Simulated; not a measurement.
**B₂SiH (quartet): PBE, BLYP, r2SCAN, B97M-V, PBE0, B3LYP over vertical spin and charge gaps, def2-QZVPP**

Aim: run B₂SiH (quartet) with these functionals over vertical spin and charge gaps, and hold them against the top wave-function level at the same points.

Method: def2-QZVPP, all electrons in the functionals; program: unnamed code, Gaussian basis.

The runs, in order: PBE, BLYP, r2SCAN, B97M-V, PBE0, B3LYP, at charge 0, quartet; charge 0, doublet; charge 0, sextet; charge 1, triplet; charge 1, quintet.

## 1. What is computed

The geometry is a PBE0/def2-TZVP stationary point (not a proven minimum).

4 atoms, charge 0, spin multiplicity 4.

Atoms are counted from 1 here; the program's logs count them from 0.

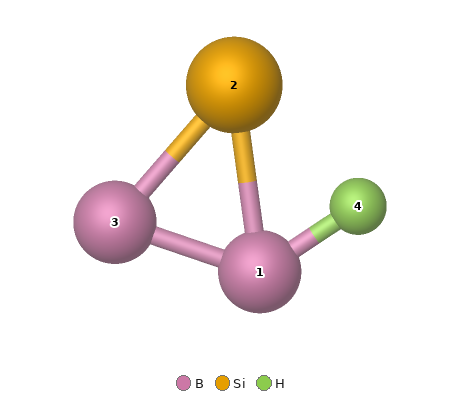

The structure; boron pink, silicon amber, hydrogen green; atoms are numbered from 1 in the order of the file.

Coordinates:

```xyz
4
B2HSi
B     0.00000   -0.71774    1.08060
Si    0.00000   -0.00789   -0.77745
B     0.00000    0.88455    0.92321
H     0.00000   -1.56940    0.17047
```

No dispersion term is added; B97M-V holds VV10 nonlocal correlation. B3LYP takes the VWN-RPA correlation.

The geometry shown and the zero of energy belong to the point charge 0, quartet. The yardstick, UCCSD(T), and other wave-function levels (R restricted, U unrestricted, valence and pair active spaces) come from earlier runs.

## 2. PBE, charge 0, quartet

File in.yaml:

```yaml
crystal:
  periodic: [false, false, false]
  atoms:
    - {symbol: B, position_ang: [0.000000, -0.717740, 1.080601]}
    - {symbol: Si, position_ang: [0.000000, -0.007888, -0.777449]}
    - {symbol: B, position_ang: [0.000000, 0.884552, 0.923210]}
    - {symbol: H, position_ang: [0.000000, -1.569398, 0.170474]}
basis:
  gaussian: {orbitals: "def2-QZVPP.json"}
magnetization: {spin_polarized: true, initial_magnetization: 3}
hamiltonian: {xc: {name: PBE}}
output: {orbitals: {seedname: orbitals}}
```

On the command line:

```sh
> dft run in.yaml --threads 1 --pin off --events-out ev --progress --plain --max-ram 2393MiB
```

What it wrote, cut to the lines that bear on the results:

```text
Functional definition: PBE
  name "PBE"
  cite "Perdew, Burke & Ernzerhof, Phys. Rev. Lett. 77, 3865 (1996) doi:10.1103/PhysRevLett.77.3865"
  parent pbe
[...]
805 factors; their error is unknown
[...]
mean field -9234.53792763 eV, -339.3630094459 hartree, gradient 1.4e-5 eV, S^2 3.762467; 4 other end points of the search recorded, 0 dependent functions left out
reference -9234.53796970 eV, -339.3630109918 hartree; 14, 11 occupied and 200, 203 virtual orbitals, 805 factors
Total energy: -9234.53796970 eV, -339.3630109918 hartree
```

Wall time 12 s (1 thread of Intel Xeon Platinum 8488C, shared host); peak memory 0.44 GiB.

From the report: ⟨S²⟩ of the determinant 3.762 (pure quartet: 3.75).

## 3. PBE, charge 0, doublet

in.yaml, as its differences from that of step 2:

```diff
@@ -9,3 +9,3 @@
   gaussian: {orbitals: "def2-QZVPP.json"}
-magnetization: {spin_polarized: true, initial_magnetization: 3}
+magnetization: {spin_polarized: true, initial_magnetization: 1}
 hamiltonian: {xc: {name: PBE}}
```

The command is unchanged.

What it wrote, cut to the lines that bear on the results:

```text
Functional definition: PBE
  name "PBE"
  cite "Perdew, Burke & Ernzerhof, Phys. Rev. Lett. 77, 3865 (1996) doi:10.1103/PhysRevLett.77.3865"
  parent pbe
[...]
805 factors; their error is unknown
[...]
mean field -9235.29830090 eV, -339.3909526479 hartree, gradient 5.0e-5 eV, S^2 1.051824; 8 other end points of the search recorded, 0 dependent functions left out
reference -9235.29834002 eV, -339.3909540857 hartree; 13, 12 occupied and 201, 202 virtual orbitals, 805 factors
Total energy: -9235.29834002 eV, -339.3909540857 hartree
```

Run time: 25 s. Hardware: 1 thread of Intel Xeon Platinum 8488C, shared host; peak memory 0.53 GiB.

From the report: ⟨S²⟩ of the determinant 1.052 (pure doublet: 0.75).

From charge 0, quartet: -17.5 kcal/mol.

## 4. PBE, charge 0, sextet

in.yaml, as its differences from that of step 3:

```diff
@@ -9,3 +9,3 @@
   gaussian: {orbitals: "def2-QZVPP.json"}
-magnetization: {spin_polarized: true, initial_magnetization: 1}
+magnetization: {spin_polarized: true, initial_magnetization: 5}
 hamiltonian: {xc: {name: PBE}}
```

Same command.

What it wrote, cut to the lines that bear on the results:

```text
Functional definition: PBE
  name "PBE"
  cite "Perdew, Burke & Ernzerhof, Phys. Rev. Lett. 77, 3865 (1996) doi:10.1103/PhysRevLett.77.3865"
  parent pbe
[...]
805 factors; their error is unknown
[...]
mean field -9231.64784155 eV, -339.2568007413 hartree, gradient 2.2e-5 eV, S^2 8.754822; 1 other end points of the search recorded, 0 dependent functions left out
reference -9231.64788669 eV, -339.2568024002 hartree; 15, 10 occupied and 199, 204 virtual orbitals, 805 factors
Total energy: -9231.64788669 eV, -339.2568024002 hartree
```

It took 7 s on 1 thread of Intel Xeon Platinum 8488C, shared host; peak memory 0.27 GiB.

From the report: ⟨S²⟩ of the determinant 8.755 (pure sextet: 8.75).

From charge 0, quartet: +66.6 kcal/mol.

## 5. PBE, charge 1, triplet

in.yaml, as its differences from that of step 4:

```diff
@@ -9,3 +9,4 @@
   gaussian: {orbitals: "def2-QZVPP.json"}
-magnetization: {spin_polarized: true, initial_magnetization: 5}
+total_charge: 1
+magnetization: {spin_polarized: true, initial_magnetization: 2}
 hamiltonian: {xc: {name: PBE}}
```

The command is unchanged.

What it wrote, cut to the lines that bear on the results:

```text
Functional definition: PBE
  name "PBE"
  cite "Perdew, Burke & Ernzerhof, Phys. Rev. Lett. 77, 3865 (1996) doi:10.1103/PhysRevLett.77.3865"
  parent pbe
[...]
805 factors; their error is unknown
[...]
mean field -9226.61472717 eV, -339.0718371995 hartree, gradient 2.2e-5 eV, S^2 2.011899; 4 other end points of the search recorded, 0 dependent functions left out
reference -9226.61477084 eV, -339.0718388043 hartree; 13, 11 occupied and 201, 203 virtual orbitals, 805 factors
Total energy: -9226.61477084 eV, -339.0718388043 hartree
```

Wall time 12 s (1 thread of Intel Xeon Platinum 8488C, shared host); peak memory 0.52 GiB.

From the report: ⟨S²⟩ of the determinant 2.012 (pure triplet: 2.00).

From charge 0, quartet: +182.7 kcal/mol.

## 6. PBE, charge 1, quintet

in.yaml, as its differences from that of step 5:

```diff
@@ -10,3 +10,3 @@
 total_charge: 1
-magnetization: {spin_polarized: true, initial_magnetization: 2}
+magnetization: {spin_polarized: true, initial_magnetization: 4}
 hamiltonian: {xc: {name: PBE}}
```

Launched as before.

What it wrote, cut to the lines that bear on the results:

```text
Functional definition: PBE
  name "PBE"
  cite "Perdew, Burke & Ernzerhof, Phys. Rev. Lett. 77, 3865 (1996) doi:10.1103/PhysRevLett.77.3865"
  parent pbe
[...]
805 factors; their error is unknown
[...]
mean field -9225.23069522 eV, -339.0209749635 hartree, gradient 3.2e-5 eV, S^2 6.003688; 3 other end points of the search recorded, 0 dependent functions left out
reference -9225.23074361 eV, -339.0209767417 hartree; 14, 10 occupied and 200, 204 virtual orbitals, 805 factors
Total energy: -9225.23074361 eV, -339.0209767417 hartree
```

Wall time 8.5 s (1 thread of Intel Xeon Platinum 8488C, shared host); peak memory 0.43 GiB.

From the report: ⟨S²⟩ of the determinant 6.004 (pure quintet: 6.00).

From charge 0, quartet: +214.6 kcal/mol.

## 7. BLYP, charge 0, quartet

in.yaml, as its differences from that of step 6:

```diff
@@ -9,5 +9,3 @@
   gaussian: {orbitals: "def2-QZVPP.json"}
-total_charge: 1
-magnetization: {spin_polarized: true, initial_magnetization: 4}
-hamiltonian: {xc: {name: PBE}}
-output: {orbitals: {seedname: orbitals}}
+magnetization: {spin_polarized: true, initial_magnetization: 3}
+hamiltonian: {xc: {name: BLYP}}
```

Launched as before.

What it wrote, cut to the lines that bear on the results:

```text
Functional definition: BLYP
  name "BLYP"
  cite "Becke, Phys. Rev. A 38, 3098 (1988) doi:10.1103/PhysRevA.38.3098"
  cite "Lee, Yang & Parr, Phys. Rev. B 37, 785 (1988) doi:10.1103/PhysRevB.37.785"
[...]
805 factors; their error is unknown
[...]
mean field -9239.99543785 eV, -339.5635692470 hartree, gradient 2.8e-5 eV, S^2 3.758290; 5 other end points of the search recorded, 0 dependent functions left out
reference -9239.99571672 eV, -339.5635794952 hartree; 14, 11 occupied and 200, 203 virtual orbitals, 805 factors
Total energy: -9239.99571672 eV, -339.5635794952 hartree
```

Run time: 20 s. Hardware: 1 thread of Intel Xeon Platinum 8488C, shared host; peak memory 0.45 GiB.

From the report: ⟨S²⟩ of the determinant 3.758 (pure quartet: 3.75).

## 8. BLYP, charge 0, doublet

in.yaml, as its differences from that of step 7:

```diff
@@ -9,3 +9,3 @@
   gaussian: {orbitals: "def2-QZVPP.json"}
-magnetization: {spin_polarized: true, initial_magnetization: 3}
+magnetization: {spin_polarized: true, initial_magnetization: 1}
 hamiltonian: {xc: {name: BLYP}}
```

Same command.

What it wrote, cut to the lines that bear on the results:

```text
Functional definition: BLYP
  name "BLYP"
  cite "Becke, Phys. Rev. A 38, 3098 (1988) doi:10.1103/PhysRevA.38.3098"
  cite "Lee, Yang & Parr, Phys. Rev. B 37, 785 (1988) doi:10.1103/PhysRevB.37.785"
[...]
805 factors; their error is unknown
[...]
mean field -9240.87538839 eV, -339.5959068329 hartree, gradient 6.7e-6 eV, S^2 0.927554; 10 other end points of the search recorded, 0 dependent functions left out
reference -9240.87566553 eV, -339.5959170178 hartree; 13, 12 occupied and 201, 202 virtual orbitals, 805 factors
Total energy: -9240.87566553 eV, -339.5959170178 hartree
```

It took 31 s on 1 thread of Intel Xeon Platinum 8488C, shared host; peak memory 0.57 GiB.

From the report: ⟨S²⟩ of the determinant 0.928 (pure doublet: 0.75).

From charge 0, quartet: -20.3 kcal/mol.

## 9. BLYP, charge 0, sextet

in.yaml, as its differences from that of step 8:

```diff
@@ -9,3 +9,3 @@
   gaussian: {orbitals: "def2-QZVPP.json"}
-magnetization: {spin_polarized: true, initial_magnetization: 1}
+magnetization: {spin_polarized: true, initial_magnetization: 5}
 hamiltonian: {xc: {name: BLYP}}
```

Same command.

What it wrote, cut to the lines that bear on the results:

```text
Functional definition: BLYP
  name "BLYP"
  cite "Becke, Phys. Rev. A 38, 3098 (1988) doi:10.1103/PhysRevA.38.3098"
  cite "Lee, Yang & Parr, Phys. Rev. B 37, 785 (1988) doi:10.1103/PhysRevB.37.785"
[...]
805 factors; their error is unknown
[...]
mean field -9236.95684302 eV, -339.4519029466 hartree, gradient 1.4e-5 eV, S^2 8.753774; 1 other end points of the search recorded, 0 dependent functions left out
reference -9236.95712285 eV, -339.4519132302 hartree; 15, 10 occupied and 199, 204 virtual orbitals, 805 factors
Total energy: -9236.95712285 eV, -339.4519132302 hartree
```

Wall time 8.5 s (1 thread of Intel Xeon Platinum 8488C, shared host); peak memory 0.27 GiB.

From the report: ⟨S²⟩ of the determinant 8.754 (pure sextet: 8.75).

From charge 0, quartet: +70.1 kcal/mol.

## 10. BLYP, charge 1, triplet

in.yaml, as its differences from that of step 9:

```diff
@@ -9,3 +9,4 @@
   gaussian: {orbitals: "def2-QZVPP.json"}
-magnetization: {spin_polarized: true, initial_magnetization: 5}
+total_charge: 1
+magnetization: {spin_polarized: true, initial_magnetization: 2}
 hamiltonian: {xc: {name: BLYP}}
```

Launched as before.

What it wrote, cut to the lines that bear on the results:

```text
Functional definition: BLYP
  name "BLYP"
  cite "Becke, Phys. Rev. A 38, 3098 (1988) doi:10.1103/PhysRevA.38.3098"
  cite "Lee, Yang & Parr, Phys. Rev. B 37, 785 (1988) doi:10.1103/PhysRevB.37.785"
[...]
805 factors; their error is unknown
[...]
mean field -9232.34476819 eV, -339.2824123231 hartree, gradient 4.1e-5 eV, S^2 2.008439; 8 other end points of the search recorded, 0 dependent functions left out
reference -9232.34505933 eV, -339.2824230220 hartree; 13, 11 occupied and 201, 203 virtual orbitals, 805 factors
Total energy: -9232.34505933 eV, -339.2824230220 hartree
```

It took 24 s on 1 thread of Intel Xeon Platinum 8488C, shared host; peak memory 0.52 GiB.

From the report: ⟨S²⟩ of the determinant 2.008 (pure triplet: 2.00).

From charge 0, quartet: +176.4 kcal/mol.

## 11. BLYP, charge 1, quintet

in.yaml, as its differences from that of step 10:

```diff
@@ -10,3 +10,3 @@
 total_charge: 1
-magnetization: {spin_polarized: true, initial_magnetization: 2}
+magnetization: {spin_polarized: true, initial_magnetization: 4}
 hamiltonian: {xc: {name: BLYP}}
```

Same command.

What it wrote, cut to the lines that bear on the results:

```text
Functional definition: BLYP
  name "BLYP"
  cite "Becke, Phys. Rev. A 38, 3098 (1988) doi:10.1103/PhysRevA.38.3098"
  cite "Lee, Yang & Parr, Phys. Rev. B 37, 785 (1988) doi:10.1103/PhysRevB.37.785"
[...]
805 factors; their error is unknown
[...]
mean field -9230.84840309 eV, -339.2274219198 hartree, gradient 4.4e-5 eV, S^2 6.002877; 3 other end points of the search recorded, 0 dependent functions left out
reference -9230.84870001 eV, -339.2274328313 hartree; 14, 10 occupied and 200, 204 virtual orbitals, 805 factors
Total energy: -9230.84870001 eV, -339.2274328313 hartree
```

It took 11 s on 1 thread of Intel Xeon Platinum 8488C, shared host; peak memory 0.43 GiB.

From the report: ⟨S²⟩ of the determinant 6.003 (pure quintet: 6.00).

From charge 0, quartet: +210.9 kcal/mol.

## 12. r2SCAN, charge 0, quartet

in.yaml, as its differences from that of step 11:

```diff
@@ -9,4 +9,3 @@
   gaussian: {orbitals: "def2-QZVPP.json"}
-total_charge: 1
-magnetization: {spin_polarized: true, initial_magnetization: 4}
-hamiltonian: {xc: {name: BLYP}}
+magnetization: {spin_polarized: true, initial_magnetization: 3}
+hamiltonian: {xc: {name: r2SCAN}}
```

Same command.

What it wrote, cut to the lines that bear on the results:

```text
Functional definition: r2SCAN
  name "r2SCAN"
  cite "Furness, Kaplan, Ning, Perdew & Sun, J. Phys. Chem. Lett. 11, 8208 (2020) doi:10.1021/acs.jpclett.0c02405"
  cite "Furness, Kaplan, Ning, Perdew & Sun, J. Phys. Chem. Lett. 11, 9248 (2020) doi:10.1021/acs.jpclett.0c03077"
  parent r2scan
[...]
805 factors; their error is unknown
[...]
mean field -9239.22742785 eV, -339.5353454001 hartree, gradient 3.9e-5 eV, S^2 3.775456; 3 other end points of the search recorded, 0 dependent functions left out
reference -9239.22744694 eV, -339.5353461017 hartree; 14, 11 occupied and 200, 203 virtual orbitals, 805 factors
Total energy: -9239.22744694 eV, -339.5353461017 hartree
```

It took 19 s on 1 thread of Intel Xeon Platinum 8488C, shared host; peak memory 0.49 GiB.

From the report: ⟨S²⟩ of the determinant 3.775 (pure quartet: 3.75).

## 13. r2SCAN, charge 0, doublet

in.yaml, as its differences from that of step 12:

```diff
@@ -9,3 +9,3 @@
   gaussian: {orbitals: "def2-QZVPP.json"}
-magnetization: {spin_polarized: true, initial_magnetization: 3}
+magnetization: {spin_polarized: true, initial_magnetization: 1}
 hamiltonian: {xc: {name: r2SCAN}}
```

The command is unchanged.

What it wrote, cut to the lines that bear on the results:

```text
Functional definition: r2SCAN
  name "r2SCAN"
  cite "Furness, Kaplan, Ning, Perdew & Sun, J. Phys. Chem. Lett. 11, 8208 (2020) doi:10.1021/acs.jpclett.0c02405"
  cite "Furness, Kaplan, Ning, Perdew & Sun, J. Phys. Chem. Lett. 11, 9248 (2020) doi:10.1021/acs.jpclett.0c03077"
  parent r2scan
[...]
805 factors; their error is unknown
[...]
mean field -9239.87103035 eV, -339.5589973557 hartree, gradient 4.1e-5 eV, S^2 1.338456; 7 other end points of the search recorded, 0 dependent functions left out
reference -9239.87104869 eV, -339.5589980297 hartree; 13, 12 occupied and 201, 202 virtual orbitals, 805 factors
Total energy: -9239.87104869 eV, -339.5589980297 hartree
```

Wall time 87 s (1 thread of Intel Xeon Platinum 8488C, shared host); peak memory 0.62 GiB.

From the report: ⟨S²⟩ of the determinant 1.338 (pure doublet: 0.75). The determinant is far from a pure spin state, so its energy mixes those of several spin states (harmless only where they are near-degenerate, as at dissociation).

From charge 0, quartet: -14.8 kcal/mol.

## 14. r2SCAN, charge 0, sextet

in.yaml, as its differences from that of step 13:

```diff
@@ -9,3 +9,3 @@
   gaussian: {orbitals: "def2-QZVPP.json"}
-magnetization: {spin_polarized: true, initial_magnetization: 1}
+magnetization: {spin_polarized: true, initial_magnetization: 5}
 hamiltonian: {xc: {name: r2SCAN}}
```

Same command.

What it wrote, cut to the lines that bear on the results:

```text
Functional definition: r2SCAN
  name "r2SCAN"
  cite "Furness, Kaplan, Ning, Perdew & Sun, J. Phys. Chem. Lett. 11, 8208 (2020) doi:10.1021/acs.jpclett.0c02405"
  cite "Furness, Kaplan, Ning, Perdew & Sun, J. Phys. Chem. Lett. 11, 9248 (2020) doi:10.1021/acs.jpclett.0c03077"
  parent r2scan
[...]
805 factors; their error is unknown
[...]
mean field -9236.43785320 eV, -339.4328304226 hartree, gradient 5.7e-5 eV, S^2 8.759252; 1 other end points of the search recorded, 0 dependent functions left out
reference -9236.43787254 eV, -339.4328311335 hartree; 15, 10 occupied and 199, 204 virtual orbitals, 805 factors
Total energy: -9236.43787254 eV, -339.4328311335 hartree
```

Run time: 14 s. Hardware: 1 thread of Intel Xeon Platinum 8488C, shared host; peak memory 0.31 GiB.

From the report: ⟨S²⟩ of the determinant 8.759 (pure sextet: 8.75).

From charge 0, quartet: +64.3 kcal/mol.

## 15. r2SCAN, charge 1, triplet

in.yaml, as its differences from that of step 14:

```diff
@@ -9,3 +9,4 @@
   gaussian: {orbitals: "def2-QZVPP.json"}
-magnetization: {spin_polarized: true, initial_magnetization: 5}
+total_charge: 1
+magnetization: {spin_polarized: true, initial_magnetization: 2}
 hamiltonian: {xc: {name: r2SCAN}}
```

Same command.

What it wrote, cut to the lines that bear on the results:

```text
Functional definition: r2SCAN
  name "r2SCAN"
  cite "Furness, Kaplan, Ning, Perdew & Sun, J. Phys. Chem. Lett. 11, 8208 (2020) doi:10.1021/acs.jpclett.0c02405"
  cite "Furness, Kaplan, Ning, Perdew & Sun, J. Phys. Chem. Lett. 11, 9248 (2020) doi:10.1021/acs.jpclett.0c03077"
  parent r2scan
[...]
805 factors; their error is unknown
[...]
mean field -9231.10149905 eV, -339.2367230248 hartree, gradient 3.3e-5 eV, S^2 2.028892; 5 other end points of the search recorded, 0 dependent functions left out
reference -9231.10151573 eV, -339.2367236378 hartree; 13, 11 occupied and 201, 203 virtual orbitals, 805 factors
Total energy: -9231.10151573 eV, -339.2367236378 hartree
```

Run time: 25 s. Hardware: 1 thread of Intel Xeon Platinum 8488C, shared host; peak memory 0.49 GiB.

From the report: ⟨S²⟩ of the determinant 2.029 (pure triplet: 2.00).

From charge 0, quartet: +187.4 kcal/mol.

## 16. r2SCAN, charge 1, quintet

in.yaml, as its differences from that of step 15:

```diff
@@ -10,3 +10,3 @@
 total_charge: 1
-magnetization: {spin_polarized: true, initial_magnetization: 2}
+magnetization: {spin_polarized: true, initial_magnetization: 4}
 hamiltonian: {xc: {name: r2SCAN}}
```

Launched as before.

What it wrote, cut to the lines that bear on the results:

```text
Functional definition: r2SCAN
  name "r2SCAN"
  cite "Furness, Kaplan, Ning, Perdew & Sun, J. Phys. Chem. Lett. 11, 8208 (2020) doi:10.1021/acs.jpclett.0c02405"
  cite "Furness, Kaplan, Ning, Perdew & Sun, J. Phys. Chem. Lett. 11, 9248 (2020) doi:10.1021/acs.jpclett.0c03077"
  parent r2scan
[...]
805 factors; their error is unknown
[...]
mean field -9229.93988326 eV, -339.1940344317 hartree, gradient 3.2e-5 eV, S^2 6.007487; 0 other end points of the search recorded, 0 dependent functions left out
reference -9229.93990068 eV, -339.1940350720 hartree; 14, 10 occupied and 200, 204 virtual orbitals, 805 factors
Total energy: -9229.93990068 eV, -339.1940350720 hartree
```

Wall time 12 s (1 thread of Intel Xeon Platinum 8488C, shared host); peak memory 0.31 GiB.

From the report: ⟨S²⟩ of the determinant 6.007 (pure quintet: 6.00).

From charge 0, quartet: +214.2 kcal/mol.

## 17. B97M-V, charge 0, quartet

in.yaml, as its differences from that of step 16:

```diff
@@ -9,4 +9,3 @@
   gaussian: {orbitals: "def2-QZVPP.json"}
-total_charge: 1
-magnetization: {spin_polarized: true, initial_magnetization: 4}
-hamiltonian: {xc: {name: r2SCAN}}
+magnetization: {spin_polarized: true, initial_magnetization: 3}
+hamiltonian: {xc: {name: B97M-V}}
```

Launched as before.

What it wrote, cut to the lines that bear on the results:

```text
Functional definition: B97M-V
  name "B97M-V"
  cite "Mardirossian & Head-Gordon, J. Chem. Phys. 142, 074111 (2015) doi:10.1063/1.4907719"
  cite "Becke, J. Chem. Phys. 107, 8554 (1997) doi:10.1063/1.475007"
  cite "Vydrov & Van Voorhis, J. Chem. Phys. 133, 244103 (2010) doi:10.1063/1.3521275"
  # Of w^i u^j: cxij and so on, Table III.
[...]
  gx(w, u) = cx00 + cx01*u + cx02*u^2 + (cx10 + cx11*u)*w
[...]
  gos(w, u) = cos00 + cos01*u + cos03*u^3 + cos10*w + cos32*w^3*u^2
[...]
      + integral(e_c_pw_mod_opposite_spin*gos(b97_w_opposite, b97_u_opposite)) + vv10(b, c)
805 factors; their error is unknown
[...]
mean field -9239.27521496 eV, -339.5371015440 hartree, gradient 9.3e-6 eV, S^2 3.771246; 4 other end points of the search recorded, 0 dependent functions left out
reference -9239.27527474 eV, -339.5371037408 hartree; 14, 11 occupied and 200, 203 virtual orbitals, 805 factors
Total energy: -9239.27527474 eV, -339.5371037408 hartree
```

It took 32 s on 1 thread of Intel Xeon Platinum 8488C, shared host; peak memory 0.56 GiB.

From the report: ⟨S²⟩ of the determinant 3.771 (pure quartet: 3.75).

## 18. B97M-V, charge 0, doublet

in.yaml, as its differences from that of step 17:

```diff
@@ -9,3 +9,3 @@
   gaussian: {orbitals: "def2-QZVPP.json"}
-magnetization: {spin_polarized: true, initial_magnetization: 3}
+magnetization: {spin_polarized: true, initial_magnetization: 1}
 hamiltonian: {xc: {name: B97M-V}}
```

Same command.

What it wrote, cut to the lines that bear on the results:

```text
Functional definition: B97M-V
  name "B97M-V"
  cite "Mardirossian & Head-Gordon, J. Chem. Phys. 142, 074111 (2015) doi:10.1063/1.4907719"
  cite "Becke, J. Chem. Phys. 107, 8554 (1997) doi:10.1063/1.475007"
  cite "Vydrov & Van Voorhis, J. Chem. Phys. 133, 244103 (2010) doi:10.1063/1.3521275"
  # Of w^i u^j: cxij and so on, Table III.
[...]
  gx(w, u) = cx00 + cx01*u + cx02*u^2 + (cx10 + cx11*u)*w
[...]
  gos(w, u) = cos00 + cos01*u + cos03*u^3 + cos10*w + cos32*w^3*u^2
[...]
      + integral(e_c_pw_mod_opposite_spin*gos(b97_w_opposite, b97_u_opposite)) + vv10(b, c)
805 factors; their error is unknown
[...]
mean field -9240.06365325 eV, -339.5660761168 hartree, gradient 1.6e-5 eV, S^2 1.067102; 7 other end points of the search recorded, 0 dependent functions left out
reference -9240.06371007 eV, -339.5660782048 hartree; 13, 12 occupied and 201, 202 virtual orbitals, 805 factors
Total energy: -9240.06371007 eV, -339.5660782048 hartree
```

It took 52 s on 1 thread of Intel Xeon Platinum 8488C, shared host; peak memory 0.66 GiB.

From the report: ⟨S²⟩ of the determinant 1.067 (pure doublet: 0.75).

From charge 0, quartet: -18.2 kcal/mol.

(Continued in part 2 of 2.)
